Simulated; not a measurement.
**CH7BSSi: single points with varied inputs**

How do the results and run time of CH7BSSi respond when the settings are drawn wide?

The runs use an electronic-structure code, Gaussian basis; the settings change from run to run.

### Step 1. The relaxed structure

The geometry comes from an earlier relaxation with PBE0-D4 in a triple-zeta def2 set; it is a stationary point, not always the lowest conformer.

SMILES `B[SiH2]CS`, 11 atoms, charge 0, spin multiplicity 1.

Atoms are counted from 1 here; the program's logs count them from 0.

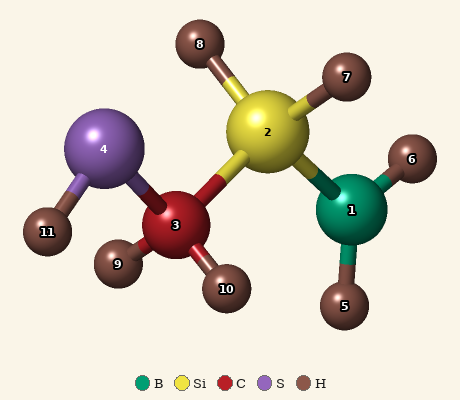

The geometry (boron teal, silicon yellow, carbon red, sulfur purple, hydrogen brown); atoms are numbered from 1 in the order of the file.

### Step 2. PBE0/6-31G

Set apart from the defaults: D4 dispersion, high accuracy.

in.yaml

```yaml
crystal:
  periodic: [false, false, false]
  atoms:
    - {symbol: B, position_ang: [-1.082590, 1.940675, -0.038731]}
    - {symbol: Si, position_ang: [-0.111573, 0.372019, 0.754948]}
    - {symbol: C, position_ang: [0.436503, -0.897632, -0.529795]}
    - {symbol: S, position_ang: [1.303460, -2.267092, 0.265578]}
    - {symbol: H, position_ang: [-1.292221, 2.060477, -1.210621]}
    - {symbol: H, position_ang: [-1.479092, 2.810699, 0.680268]}
    - {symbol: H, position_ang: [1.086682, 0.868559, 1.493109]}
    - {symbol: H, position_ang: [-1.001271, -0.293832, 1.751076]}
    - {symbol: H, position_ang: [-0.449447, -1.259933, -1.057394]}
    - {symbol: H, position_ang: [1.088043, -0.399664, -1.252294]}
    - {symbol: H, position_ang: [1.566805, -2.991376, -0.835545]}
basis:
  gaussian: {orbitals: 6-31G}
hamiltonian: {xc: {name: PBE0}, dispersion: d4}
accuracy: high
output: {forces: true}
```

The run is started by

```bash
> dft run in.yaml --threads 2 --pin off --events-out ev --progress --plain --max-ram 4352MiB
```

Output, shortened:

```text
Functional definition: PBE0
  name "PBE0"
  cite "Adamo & Barone, J. Chem. Phys. 110, 6158 (1999) doi:10.1063/1.478522"
  cite "Perdew, Burke & Ernzerhof, Phys. Rev. Lett. 77, 3865 (1996) doi:10.1103/PhysRevLett.77.3865"
  parent pbe
[...]
1522 factors; integrals over basis functions are off by at most 6.0e-9 eV
[...]
mean field -20526.50159391 eV, -754.3350202138 hartree, gradient 9.5e-8 eV, S^2 0.000000; 0 other end points of the search recorded, 0 dependent functions left out
[...]
reference -20526.50159655 eV, -754.3350203108 hartree; 24, 24 occupied and 34, 34 virtual orbitals, 1522 factors
Total energy: -20526.69633617 eV, -754.3421768596 hartree
Atom 0 at    -1.082590     1.940675    -0.038731 Å, force    -0.071741     0.124181    -0.035206 eV/Å
Atom 1 at    -0.111573     0.372019     0.754948 Å, force    -0.230435     0.433639     0.092649 eV/Å
Atom 2 at     0.436503    -0.897632    -0.529795 Å, force    -0.477206     0.652542    -0.878346 eV/Å
Atom 3 at     1.303460    -2.267092     0.265578 Å, force     0.547263    -0.694833     1.242417 eV/Å
Atom 4 at    -1.292221     2.060477    -1.210621 Å, force     0.004107    -0.016813    -0.037639 eV/Å
Atom 5 at    -1.479092     2.810699     0.680268 Å, force    -0.012146     0.025875     0.023154 eV/Å
Atom 6 at     1.086682     0.868559     1.493109 Å, force     0.243791     0.074742     0.162100 eV/Å
Atom 7 at    -1.001271    -0.293832     1.751076 Å, force    -0.156204    -0.148647     0.211869 eV/Å
Atom 8 at    -0.449447    -1.259933    -1.057394 Å, force    -0.033090     0.013668    -0.066992 eV/Å
Atom 9 at     1.088043    -0.399664    -1.252294 Å, force    -0.007126     0.028466    -0.069830 eV/Å
Atom 10 at     1.566805    -2.991376    -0.835545 Å, force     0.192787    -0.492819    -0.644177 eV/Å
Dipole moment:    -0.154092     0.177304    -0.431205 e Å
```

Wall time 4.9 s (2 threads of Arm Neoverse V1, shared host).

Largest force 1.525 eV/Å, dipole 2.36 D.

### Step 3. B2PLYP/6-31++G**

Options: multiplicity 3, high accuracy, the search for lower states set to off.

Edit in.yaml of step 2 so:

```diff
@@ -15,5 +15,7 @@
 basis:
-  gaussian: {orbitals: 6-31G}
-hamiltonian: {xc: {name: PBE0}, dispersion: d4}
+  gaussian: {orbitals: "6-31++G**"}
+magnetization: {spin_polarized: true, initial_magnetization: 2}
+hamiltonian: {xc: {name: B2PLYP}}
 accuracy: high
+scf: {lower_state_search: off}
 output: {forces: true}
```

Same command.

Output, shortened:

```text
Functional definition: B2PLYP
  name "B2PLYP"
  cite "Grimme, J. Chem. Phys. 124, 034108 (2006) doi:10.1063/1.2148954"
  cite "Becke, Phys. Rev. A 38, 3098 (1988) doi:10.1103/PhysRevA.38.3098"
  cite "Lee, Yang & Parr, Phys. Rev. B 37, 785 (1988) doi:10.1103/PhysRevB.37.785"
[...]
2709 factors; integrals over basis functions are off by at most 3.7e-9 eV
[...]
mean field -20521.09994179 eV, -754.1365131595 hartree, gradient 1.8e-8 eV, S^2 2.005948; 0 other end points of the search recorded, 0 dependent functions left out
12 core orbitals not correlated: weight in the atoms' cores, before any rotation towards them, 1.000 or more for the frozen orbitals, at most 0.000 for the correlated occupied ones
reference -20521.09997232 eV, -754.1365142816 hartree; 13, 11 occupied and 101, 103 virtual orbitals, 2709 factors
second order -14.95353301 eV of doubles, -0.00000000 eV of singles
[...]
Atom 2 at     0.436503    -0.897632    -0.529795 Å, force    -0.416518     0.560005    -0.819055 eV/Å
Atom 3 at     1.303460    -2.267092     0.265578 Å, force     0.304860    -0.433485     0.481841 eV/Å
Atom 4 at    -1.292221     2.060477    -1.210621 Å, force     0.580535    -1.081716    -0.179854 eV/Å
Atom 5 at    -1.479092     2.810699     0.680268 Å, force     0.471932    -0.629634     0.995768 eV/Å
Atom 6 at     1.086682     0.868559     1.493109 Å, force    -0.127702     0.121206    -0.128919 eV/Å
Atom 7 at    -1.001271    -0.293832     1.751076 Å, force    -0.061513     0.159370    -0.137494 eV/Å
Atom 8 at    -0.449447    -1.259933    -1.057394 Å, force     0.035708     0.027761    -0.014105 eV/Å
Atom 9 at     1.088043    -0.399664    -1.252294 Å, force    -0.043338    -0.016714    -0.004134 eV/Å
Atom 10 at     1.566805    -2.991376    -0.835545 Å, force    -0.074640     0.128002    -0.016874 eV/Å
Dipole moment:     0.150592    -0.323836    -0.228284 e Å
Checks for a lower state left out: starts, cluster_reference, orbital_swaps, neighbouring_geometries, increment
```

Wall time 61 s (2 threads of Arm Neoverse V1, shared host); peak memory 1 GiB.

Largest force 2.879 eV/Å, dipole 2.04 D, ⟨S²⟩ 2.006.

### Step 4. CAM-B3LYP/def2-TZVP

Edit in.yaml of step 3 so:

```diff
@@ -15,7 +15,4 @@
 basis:
-  gaussian: {orbitals: "6-31++G**"}
-magnetization: {spin_polarized: true, initial_magnetization: 2}
-hamiltonian: {xc: {name: B2PLYP}}
-accuracy: high
-scf: {lower_state_search: off}
+  gaussian: {orbitals: def2-TZVP}
+hamiltonian: {xc: {name: CAM-B3LYP}}
 output: {forces: true}
```

The command is unchanged.

Output, shortened:

```text
Functional definition: CAM-B3LYP
  name "CAM-B3LYP"
  cite "Yanai, Tew & Handy, Chem. Phys. Lett. 393, 51 (2004) doi:10.1016/j.cplett.2004.06.011"
  cite "Iikura, Tsuneda, Yanai & Hirao, J. Chem. Phys. 115, 3540 (2001) doi:10.1063/1.1383587"
  cite "Becke, Phys. Rev. A 38, 3098 (1988) doi:10.1103/PhysRevA.38.3098"
  cite "Lee, Yang & Parr, Phys. Rev. B 37, 785 (1988) doi:10.1103/PhysRevB.37.785"
  cite "Vosko, Wilk & Nusair, Can. J. Phys. 58, 1200 (1980) doi:10.1139/p80-159"
[...]
  # Exact exchange under (alpha + beta erf(omega r))/r, Becke's under what is left of 1/r.
[...]
1189 factors; their error is unknown
345 factors; integrals over basis functions are off by at most 2.2e-5 eV
[...]
mean field -20539.64848203 eV, -754.8181594409 hartree, gradient 2.8e-5 eV, S^2 0.000000; 0 other end points of the search recorded, 0 dependent functions left out
[...]
Atom 1 at    -0.111573     0.372019     0.754948 Å, force     0.000879     0.023979     0.121638 eV/Å
Atom 2 at     0.436503    -0.897632    -0.529795 Å, force    -0.076865     0.129112    -0.030957 eV/Å
Atom 3 at     1.303460    -2.267092     0.265578 Å, force     0.070436    -0.146946    -0.089666 eV/Å
Atom 4 at    -1.292221     2.060477    -1.210621 Å, force     0.016485    -0.003469     0.124691 eV/Å
Atom 5 at    -1.479092     2.810699     0.680268 Å, force     0.037498    -0.086733    -0.083927 eV/Å
Atom 6 at     1.086682     0.868559     1.493109 Å, force    -0.109176    -0.046247    -0.077272 eV/Å
Atom 7 at    -1.001271    -0.293832     1.751076 Å, force     0.080605     0.058752    -0.100462 eV/Å
Atom 8 at    -0.449447    -1.259933    -1.057394 Å, force     0.083815     0.024162     0.029221 eV/Å
Atom 9 at     1.088043    -0.399664    -1.252294 Å, force    -0.056529    -0.054284     0.047163 eV/Å
Atom 10 at     1.566805    -2.991376    -0.835545 Å, force    -0.010825     0.039082     0.085694 eV/Å
Dipole moment:    -0.124169     0.142165    -0.351224 e Å
```

Wall time 5.5 s (2 threads of Arm Neoverse V1, shared host); peak memory 0.47 GiB.

Largest force 0.186 eV/Å, dipole 1.92 D.

### Step 5. BLYP/def2-TZVPD

This run has multiplicity 3.

Edit in.yaml of step 4 so:

```diff
@@ -15,4 +15,5 @@
 basis:
-  gaussian: {orbitals: def2-TZVP}
-hamiltonian: {xc: {name: CAM-B3LYP}}
+  gaussian: {orbitals: def2-TZVPD}
+magnetization: {spin_polarized: true, initial_magnetization: 2}
+hamiltonian: {xc: {name: BLYP}}
 output: {forces: true}
```

Launched as before.

Output, shortened:

```text
Functional definition: BLYP
  name "BLYP"
  cite "Becke, Phys. Rev. A 38, 3098 (1988) doi:10.1103/PhysRevA.38.3098"
  cite "Lee, Yang & Parr, Phys. Rev. B 37, 785 (1988) doi:10.1103/PhysRevB.37.785"
[...]
1264 factors; their error is unknown
[...]
mean field -20535.81262266 eV, -754.6771942089 hartree, gradient 2.7e-5 eV, S^2 2.004401; 6 other end points of the search recorded, 0 dependent functions left out
[...]
reference -20535.81308424 eV, -754.6772111716 hartree; 25, 23 occupied and 201, 203 virtual orbitals, 1264 factors
Total energy: -20535.81308424 eV, -754.6772111716 hartree
Atom 0 at    -1.082590     1.940675    -0.038731 Å, force    -0.904861     1.328378    -0.839597 eV/Å
Atom 1 at    -0.111573     0.372019     0.754948 Å, force    -0.044705    -0.013086     0.638190 eV/Å
Atom 2 at     0.436503    -0.897632    -0.529795 Å, force    -0.043234     0.555206    -0.530345 eV/Å
Atom 3 at     1.303460    -2.267092     0.265578 Å, force     0.367707    -0.226833     0.548426 eV/Å
Atom 4 at    -1.292221     2.060477    -1.210621 Å, force     0.441632    -0.839199    -0.370213 eV/Å
Atom 5 at    -1.479092     2.810699     0.680268 Å, force     0.313509    -0.340017     0.907047 eV/Å
Atom 6 at     1.086682     0.868559     1.493109 Å, force     0.123318     0.064682     0.035985 eV/Å
Atom 7 at    -1.001271    -0.293832     1.751076 Å, force    -0.074623    -0.112107     0.098491 eV/Å
Atom 8 at    -0.449447    -1.259933    -1.057394 Å, force    -0.077527    -0.173489    -0.159607 eV/Å
Atom 9 at     1.088043    -0.399664    -1.252294 Å, force     0.075485     0.057560    -0.069818 eV/Å
Atom 10 at     1.566805    -2.991376    -0.835545 Å, force    -0.176700    -0.301094    -0.258561 eV/Å
Dipole moment:     0.346100    -0.649707    -0.230299 e Å
```

Wall time 30 s (2 threads of Arm Neoverse V1, shared host); peak memory 0.75 GiB.

Largest force 1.813 eV/Å, dipole 3.70 D, ⟨S²⟩ 2.004.

### Step 6. HSE06/6-31G*

Set apart from the defaults: atoms shaken by 0.03 Å, D4 dispersion.

in.yaml

```yaml
crystal:
  periodic: [false, false, false]
  atoms:
    - {symbol: B, position_ang: [-1.105070, 1.951222, 0.009445]}
    - {symbol: Si, position_ang: [-0.097735, 0.380817, 0.811851]}
    - {symbol: C, position_ang: [0.384094, -0.924524, -0.547110]}
    - {symbol: S, position_ang: [1.320463, -2.283442, 0.247356]}
    - {symbol: H, position_ang: [-1.285527, 2.081751, -1.179491]}
    - {symbol: H, position_ang: [-1.541516, 2.820148, 0.706761]}
    - {symbol: H, position_ang: [1.061469, 0.882599, 1.427075]}
    - {symbol: H, position_ang: [-1.017154, -0.315869, 1.714228]}
    - {symbol: H, position_ang: [-0.391717, -1.207981, -1.070999]}
    - {symbol: H, position_ang: [1.127898, -0.365664, -1.275094]}
    - {symbol: H, position_ang: [1.522417, -3.023848, -0.855607]}
basis:
  gaussian: {orbitals: "6-31G*"}
hamiltonian: {xc: {name: HSE06}, dispersion: d4}
output: {forces: true}
```

The command is unchanged.

Output, shortened:

```text
Functional definition: HSE06
  name "HSE06"
  cite "Heyd, Scuseria & Ernzerhof, J. Chem. Phys. 118, 8207 (2003) doi:10.1063/1.1564060"
  cite "Krukau, Vydrov, Izmaylov & Scuseria, J. Chem. Phys. 125, 224106 (2006) doi:10.1063/1.2404663"
  cite "Heyd & Scuseria, J. Chem. Phys. 120, 7274 (2004) doi:10.1063/1.1668634"
  cite "Ernzerhof & Perdew, J. Chem. Phys. 109, 3313 (1998) doi:10.1063/1.476928"
  cite "Perdew, Burke & Ernzerhof, Phys. Rev. Lett. 77, 3865 (1996) doi:10.1103/PhysRevLett.77.3865"
  parent pbe
[...]
  # The whole range is PBE's own exchange, as in plane waves. The composition of these papers is wPBEh.
[...]
841 factors; integrals over basis functions are off by at most 6.9e-4 eV
125 factors; integrals over basis functions are off by at most 3.6e-7 eV
[...]
Atom 1 at    -0.097735     0.380817     0.811851 Å, force    -1.523521    -0.743528    -2.140449 eV/Å
Atom 2 at     0.384094    -0.924524    -0.547110 Å, force     6.310307     3.325625     2.204107 eV/Å
Atom 3 at     1.320463    -2.283442     0.247356 Å, force    -0.423882     0.132132    -0.109247 eV/Å
Atom 4 at    -1.285527     2.081751    -1.179491 Å, force     0.022093    -0.059366     0.229093 eV/Å
Atom 5 at    -1.541516     2.820148     0.706761 Å, force    -0.023655     0.024324     0.074729 eV/Å
Atom 6 at     1.061469     0.882599     1.427075 Å, force     1.550422     0.490803     1.007902 eV/Å
Atom 7 at    -1.017154    -0.315869     1.714228 Å, force    -0.182629    -0.172319     0.612410 eV/Å
Atom 8 at    -0.391717    -1.207981    -1.070999 Å, force    -4.429314    -1.862582    -2.783684 eV/Å
Atom 9 at     1.127898    -0.365664    -1.275094 Å, force    -1.460248    -0.974113     1.245574 eV/Å
Atom 10 at     1.522417    -3.023848    -0.855607 Å, force     0.070174    -0.099294    -0.080358 eV/Å
Dipole moment:    -0.125190     0.183620    -0.310437 e Å
```

Run time: 2.4 s. Hardware: 2 threads of Arm Neoverse V1, shared host.

Largest force 7.466 eV/Å, dipole 1.83 D.

(Continued in part 2 of 2.)
